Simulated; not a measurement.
# V_P(2) in CdP₂: formation energy and charge states

A P vacancy (V_P(2)) in CdP₂ (Pna2₁), in a supercell of 72 atoms, by PBEsol. The number in brackets tells inequivalent sites apart, in the order of the run's input. Zero on the horizontal axis is the valence edge.

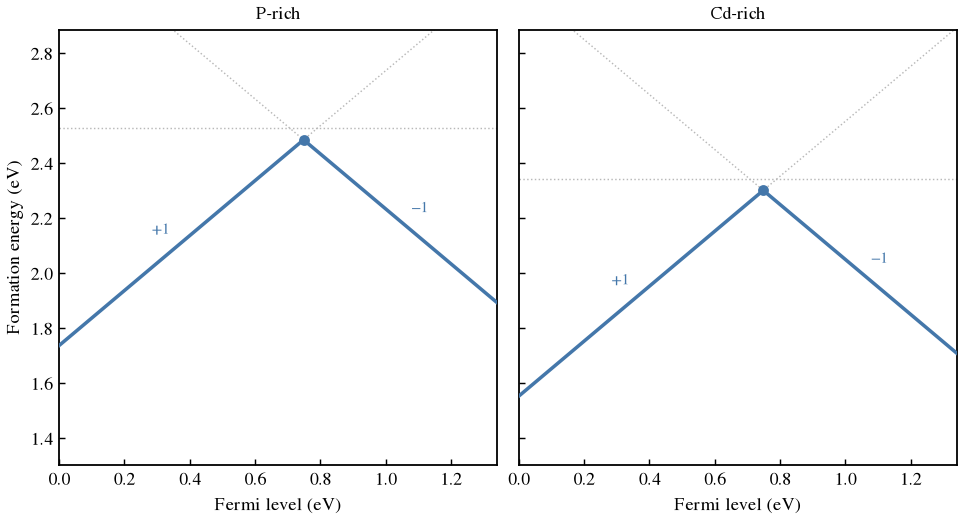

As the Fermi level rises through the gap, the lowest state goes +1 → −1. The transition level is ε(+1/−1) = 0.75 eV above the valence edge. 0 is never the lowest state: the defect goes from +1 straight to −1, which is called negative-U behaviour. Going from P-rich to Cd-rich conditions lowers all formation energies by 0.18 eV and leaves the transition levels where they are. Dotted lines continue the other charge states. Each limit is set by that element alone; where another compound of these elements is stable, the true range is narrower. Charge states from +1 to −1 were run. The corrections for finite cell size reach 0.25 eV. PBEsol gives a gap of 1.34 eV, probably less than the measured one, and it can misplace deep levels by several tenths of an eV. Whether CdP₂ takes this structure at room conditions isn't tested here.

Unless a measurement is named, the values are calculated.

Measured cost of this study's runs, whether or not they are used above, all on 8 threads of Arm Neoverse V1, shared host:

| run | level | formula | atoms | charge | k-mesh | cutoff | runs | wall time |
| --- | --- | --- | --- | --- | --- | --- | --- | --- |
| relaxation of atoms | PBEsol | Cd24P47 | 71 | -1 | 1×1×1 | 420 eV | 1 | 3.1 min |
| relaxation of atoms | PBEsol, spin-polarised | Cd24P47 | 71 | 0 | 1×1×1 | 420 eV | 1 | 4.9 min |
| relaxation of atoms | PBEsol | Cd24P47 | 71 | +1 | 1×1×1 | 420 eV | 1 | 5.1 min |
| relaxation of atoms | PBEsol, spin-polarised | Cd24P47 | 71 | -1 | 1×1×1 | 420 eV | 1 | 6.5 min |
| relaxation of atoms | PBEsol | CdP2 | 24 | 0 | 1×1×3 | 420 eV | 1 | 14 s |
| SCF and bands | PBEsol | CdP2 | 12 | 0 | 3×5×6 | 420 eV | 2 | 2.8 min each |
| SCF, from a saved state | PBEsol | Cd24P47 | 71 | -1 | 2×2×2 | 420 eV | 1 | 2.5 min |
| SCF, from a saved state | PBEsol, spin-polarised | Cd24P47 | 71 | 0 | 2×2×2 | 420 eV | 3 | 4.7 to 4.8 min each |
| SCF and fields at the nuclei, from a saved state | PBEsol, spin-polarised | Cd24P47 | 71 | 0 | 2×2×2 | 420 eV | 1 | 4.7 min |
| SCF, from a saved state | PBEsol | Cd24P47 | 71 | +1 | 2×2×2 | 420 eV | 1 | 2.4 min |
| SCF and fields at the nuclei, from a saved state | PBEsol, spin-polarised | Cd24P47 | 71 | -1 | 2×2×2 | 420 eV | 1 | 5 min |
| SCF | PBEsol | CdP2 | 24 | 0 | 2×2×6 | 420 eV | 1 | 29 s |
| place-levels (post-processing) | PBEsol | Cd24P47 | 71 | 0 | – | – | 1 | 0.55 s |

Each time is that of one step. Some steps read the files of earlier runs, which need not all be listed here.
